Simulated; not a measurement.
# Field-gradient calculation of TiAl$_{15}$N$_{16}$ (charge +1) (part 1 of 2)

The run: field-gradient calculation of TiAl$_{15}$N$_{16}$ (defect cell, 32 atoms in the cell, total charge +1). Method and program: DFT, PBE, dispersion d3bj, plane waves, PAW, no spin polarisation.

The structure derives from an entry of the Crystallography Open Database. Figures and captions count atoms from 1; the log counts them from 0 in places.

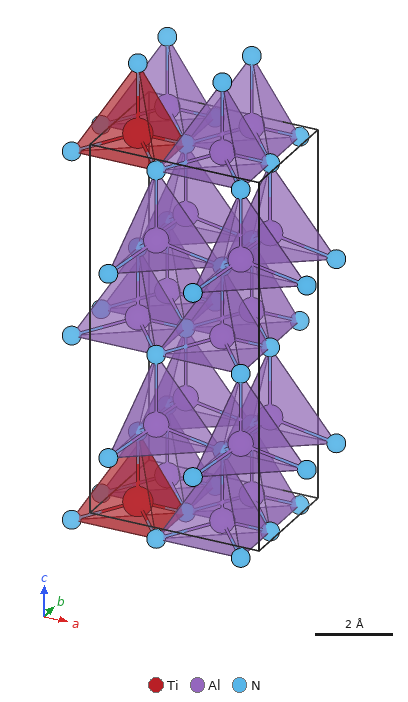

The structure as given in the input (polyhedral view of the cell of the calculation, seen slightly off an axis; polyhedra are completed across the faces of the cell).

### Summary

```tsv
quantity	value
outcome	converged
electrons treated	136
free energy	−16767.9897 eV
Fermi energy	8.984 eV
gap on the k-point mesh	2.99 eV
pressure	4.14 GPa
field gradient V_zz (10²¹ V/m²)	Ti 0.61, Al 0.55, Al 0.55, Al 0.43, Al 0.55, Al 0.43, Al 0.55, Al 0.43 (the first 8 of 32 sites)
largest force (length of the vector)	1.213 eV/Å
hardware	1 thread of Intel Xeon (Sapphire Rapids), 16 GiB of memory available, shared host
wall time	24 s
peak memory	0.73 GiB
```

### Notes

Settings chosen away from the usual ones: hamiltonian.dispersion = "d3bj", scf.lower_state_search = "light".

### The input
```yaml
crystal:
  lattice:
    - [6.226, 0.0, 0.0]
    - [-3.113, 5.391874164, 0.0]
    - [0.0, 0.0, 9.962]
  atoms:
    - { symbol: Ti, position: [0.1666666666, 0.3333333334, 0.0] }
    - { symbol: Al, position: [0.1666666666, 0.3333333334, 0.5] }
    - { symbol: Al, position: [0.1666666666, 0.8333333334, 0.0] }
    - { symbol: Al, position: [0.1666666666, 0.8333333334, 0.5] }
    - { symbol: Al, position: [0.6666666666, 0.3333333334, 0.0] }
    - { symbol: Al, position: [0.6666666666, 0.3333333334, 0.5] }
    - { symbol: Al, position: [0.6666666666, 0.8333333334, 0.0] }
    - { symbol: Al, position: [0.6666666666, 0.8333333334, 0.5] }
    - { symbol: Al, position: [0.3333333334, 0.1666666666, 0.25] }
    - { symbol: Al, position: [0.3333333334, 0.1666666666, 0.75] }
    - { symbol: Al, position: [0.3333333334, 0.6666666666, 0.25] }
    - { symbol: Al, position: [0.3333333334, 0.6666666666, 0.75] }
    - { symbol: Al, position: [0.8333333334, 0.1666666666, 0.25] }
    - { symbol: Al, position: [0.8333333334, 0.1666666666, 0.75] }
    - { symbol: Al, position: [0.8333333334, 0.6666666666, 0.25] }
    - { symbol: Al, position: [0.8333333334, 0.6666666666, 0.75] }
    - { symbol: "N", position: [0.1666666666, 0.3333333334, 0.19] }
    - { symbol: "N", position: [0.1666666666, 0.3333333334, 0.69] }
    - { symbol: "N", position: [0.1666666666, 0.8333333334, 0.19] }
    - { symbol: "N", position: [0.1666666666, 0.8333333334, 0.69] }
    - { symbol: "N", position: [0.6666666666, 0.3333333334, 0.19] }
    - { symbol: "N", position: [0.6666666666, 0.3333333334, 0.69] }
    - { symbol: "N", position: [0.6666666666, 0.8333333334, 0.19] }
    - { symbol: "N", position: [0.6666666666, 0.8333333334, 0.69] }
    - { symbol: "N", position: [0.3333333334, 0.1666666666, 0.44] }
    - { symbol: "N", position: [0.3333333334, 0.1666666666, 0.94] }
    - { symbol: "N", position: [0.3333333334, 0.6666666666, 0.44] }
    - { symbol: "N", position: [0.3333333334, 0.6666666666, 0.94] }
    - { symbol: "N", position: [0.8333333334, 0.1666666666, 0.44] }
    - { symbol: "N", position: [0.8333333334, 0.1666666666, 0.94] }
    - { symbol: "N", position: [0.8333333334, 0.6666666666, 0.44] }
    - { symbol: "N", position: [0.8333333334, 0.6666666666, 0.94] }
total_charge: 1
kpoints:
  mp_grid: { grid: [4, 4, 2] }
scf:
  occupations: { method: fermi_dirac, width: 0.01 }
  lower_state_search: light
hamiltonian:
  xc: pbe
  pseudopotentials: { kind: paw }
  dispersion: d3bj
output:
  forces: true
  stress: true
  populations: true
  efg:
    quadrupole_moments_barn: { Ti: 0.247, Al: 0.1466, "N": 0.02044 }
    contact_densities: true
```

Launched with:
```bash
dft run input.yaml --threads 1 --pin off --max-ram 3072MiB --backend cpu --events-out ev --progress --plain --runs-dir out
```

### Output
```
Engine: dft, x86_64-unknown-linux-gnu
Pseudopotentials: kind: paw
Pseudopotential: Ti, paw, valence charge 12, recommended cutoff 420 eV (normal), Ti.paw
Pseudopotential: Al, paw, valence charge 3, recommended cutoff 420 eV (normal), Al.paw
Pseudopotential: N, paw, valence charge 5, recommended cutoff 420 eV (normal), N.paw
Functional definition: PBE
  parameter kappa = 0.804
  parameter beta = 0.06672455060314922
  exchange = pbe_x(kappa = kappa, mu = beta*pi^2/3)
  correlation = pbe_c(beta = beta)
Crystal: 32 atoms, lattice volume = 334.422 Å³
Basis set: ecut = 420 eV, 6537 PW (Γ), exchange–correlation on 90×90×144 points (8 copies of the dense FFT grid, shifted against one another)
Bands: 100, of which v1, the nominal top of the filled ones, is band 68 counted from 1 (67 counted from 0)
Symmetry: 6 space group operations
Space group: P3m1 (ITA 156), of the structure as read, at distance tolerance 6.9e-5 Å
k-points: 8 of 32 (time reversal used)
Non-local potential: Ti, projectors of the file, l = 0: 3, l = 1: 2, l = 2: 3, l = 3: 1
Non-local potential: Al, projectors of the file, l = 0: 2, l = 1: 2, l = 2: 1
Non-local potential: N, projectors of the file, l = 0: 2, l = 1: 2, l = 2: 1
PAW form: soft (Blöchl's): semilocal exchange-correlation on the pseudo side does not see the compensation charge
PAW one-centre angular grid: Ti, 590 points (default); XC on 64 Gauss nodes
PAW one-centre angular grid: Al, 110 points (default); XC on 64 Gauss nodes
PAW one-centre angular grid: N, 110 points (default); XC on 64 Gauss nodes
Initial density: superposition of atomic densities (neutral atoms scaled as one to the charged cell's electrons: chi_scale 0, normalization atom), corrected by the library's trained network
Initial wavefunctions: pseudopotential atomic-orbital guess
Functional: x = pbe(κ = 0.804, μ = 0.2195149727645171), c = pbe(β = 0.06672455060314922)
SCF iter   1: F=—  HF=-16768.087179 eV  |F-HF|=—  |Δ(HF+E_count)|=         —  Δρ=9.95e-3  dr2=3.57e-1  ethr=1.77e-3  ⟨swp⟩=5.9  Hψ=3536  notcnv=0  defer=83
preconditioner: auto → Resta (q_TF=auto, 2.348 Å⁻¹)  ε∞=4.4  [insulator: Δε(μ)=3.001 eV  Ē_g=12.426 eV  σ=0.010 eV  W_gap=1.00  n_scr=72 (ndim 8)  ℏωp=23.0 eV  f_vac=0.000  D(μ)=0.00/eV (n_scr^D=0)  ε∞_Penn≈4.4]
SCF iter   2: F=—  HF=-16768.000061 eV  |F-HF|=—  |Δ(HF+E_count)|=   8.71e-2  Δρ=3.12e-3  dr2=4.38e-2  ethr=2.62e-4  ⟨swp⟩=3.0  Hψ=1377  notcnv=0  defer=214
SCF iter   3: F=—  HF=-16767.991850 eV  |F-HF|=—  |Δ(HF+E_count)|=   8.21e-3  Δρ=7.78e-4  dr2=2.95e-3  ethr=3.22e-5  ⟨swp⟩=2.0  Hψ=1010  notcnv=0  defer=215
SCF iter   4: F=—  HF=-16767.991681 eV  |F-HF|=—  |Δ(HF+E_count)|=   1.69e-4  Δρ=1.60e-4  dr2=1.90e-4  ethr=2.17e-6  ⟨swp⟩=2.0  Hψ=883  notcnv=0  defer=215
SCF iter   5: F=—  HF=-16767.991677 eV  |F-HF|=—  |Δ(HF+E_count)|=   4.43e-6  Δρ=5.01e-5  dr2=1.09e-5  ethr=1.39e-7  ⟨swp⟩=2.2  Hψ=1034  notcnv=0  defer=215
SCF iter   6: F=—  HF=-16767.989723 eV  |F-HF|=—  |Δ(HF+E_count)|=   1.95e-3  Δρ=1.38e-5  dr2=5.23e-7  ethr=8.00e-9  ⟨swp⟩=2.0  Hψ=1085  notcnv=0  defer=215
SCF iter   7: F=-16767.989723 eV  HF=-16767.989723 eV  |F-HF|=1.79e-8  |Δ(HF+E_count)|=   5.97e-8  Δρ=3.13e-6  dr2=4.25e-8  ethr=7.35e-11  ⟨swp⟩=14.2  Hψ=4436  notcnv=0
SCF 1 converged in 7 iterations: F = -16767.989723 eV  dr2 = 4.25e-8
  greatest PAW one-centre occupation: 0.999 electrons in one spin orbital (limit 2), on the Ti atom at site 0 (counted from 0), in its partial waves of l = 0
```

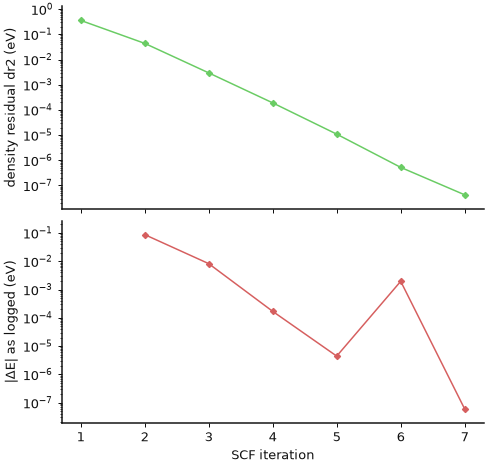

Convergence of the self-consistent field: density residual dr2 and size of the energy change against the SCF iteration. The residual falls at every step.

```
SCF converged after 7 iterations
Free energy (F): -16767.989723 eV
Harris-Foulkes:  -16767.989723 eV  (|F-HF|=1.79e-8)
Internal energy: -16767.989723 eV  (E = F + TS)
E sigma→0 (E₀):  -16767.989723 eV
Fermi energy:    8.983929 eV
--- Per-component energies (eV) ---
  E_band       = 40.509388
  E_kinetic    = 2788.024869
  E_local      = -5070.909078  (includes V_loc(G=0)·N_el)
  E_nonlocal   = 879.814242
  E_hartree    = 1894.792843
  E_xc         = -1678.621181
  E_vxc        = -1809.418427  (∫ρ·V_xc dr)
  E_paw        = -10100.317050  (= ΣΔE_a)
  E_vpaw       = -536.596214  (= ΣTr[D̂ρ^β])
  E_aug_tail   = 0.001652  (compensation charges beyond the density's cutoff)
  E_ewald      = -5471.903359
  E_disp       = -8.872661  (pairwise vdW)
  E_smearing   = -0.000000  (= −TS)
  E_closure    = -0.000000  (closes the sum)
  E_deformation_potential = 17.589880  (in the stress; not in F)
  Σ components = -16767.989723   (vs F -16767.989723, Δ=0.00e0)
--- Forces (eV/Å), atoms counted from 1 ---
  atom   1  Ti    -0.00000000    -0.00000000    -0.31245898
  atom   2  Al    -0.00000000    -0.00000000    -0.18826012
  atom   3  Al    -0.52686999    -0.30418853     0.35020137
  atom   4  Al    -0.04832389    -0.02789981    -0.25919759
  atom   5  Al     0.00000000     0.60837706     0.35020137
  atom   6  Al    -0.00000000     0.05579962    -0.25919759
  atom   7  Al     0.52686999    -0.30418853     0.35020137
  atom   8  Al     0.04832389    -0.02789981    -0.25919759
  atom   9  Al     0.69341663    -0.40034428     0.58213051
  atom  10  Al     0.08871729    -0.05122095    -1.20824435
  atom  11  Al     0.00000000     0.80068855     0.58213051
  atom  12  Al     0.00000000     0.10244190    -1.20824435
  atom  13  Al    -0.69341663    -0.40034428     0.58213051
  atom  14  Al    -0.08871729    -0.05122095    -1.20824435
  atom  15  Al     0.00000000     0.00000000     0.22860753
  atom  16  Al     0.00000000     0.00000000    -0.55033787
  atom  17  N     -0.00000000    -0.00000000    -0.06604002
  atom  18  N     -0.00000000    -0.00000000     0.84336388
  atom  19  N      0.06036162     0.03484980    -0.34156305
  atom  20  N      0.08302535     0.04793471     0.66965719
  atom  21  N     -0.00000000    -0.06969959    -0.34156305
  atom  22  N     -0.00000000    -0.09586942     0.66965719
  atom  23  N     -0.06036162     0.03484980    -0.34156305
  atom  24  N     -0.08302535     0.04793471     0.66965719
  atom  25  N     -0.11000979     0.06351418    -0.04685458
  atom  26  N      0.53331649    -0.30791042     0.17842541
  atom  27  N      0.00000000    -0.12702836    -0.04685458
  atom  28  N      0.00000000     0.61582083     0.17842541
  atom  29  N      0.11000979     0.06351418    -0.04685458
  atom  30  N     -0.53331649    -0.30791042     0.17842541
  atom  31  N      0.00000000     0.00000000     0.08521731
  atom  32  N      0.00000000     0.00000000     0.18588675
  max |Σ_I F_I| component: 3.57e-4 eV/Å
--- Stress (GPa, compression-positive) ---
        4.047961       0.000000      -0.000000
        0.000000       4.047961      -0.000000
       -0.000000      -0.000000       4.316737
  P = ⅓ Tr σ = 4.1376 GPa (41.376 kbar)
```
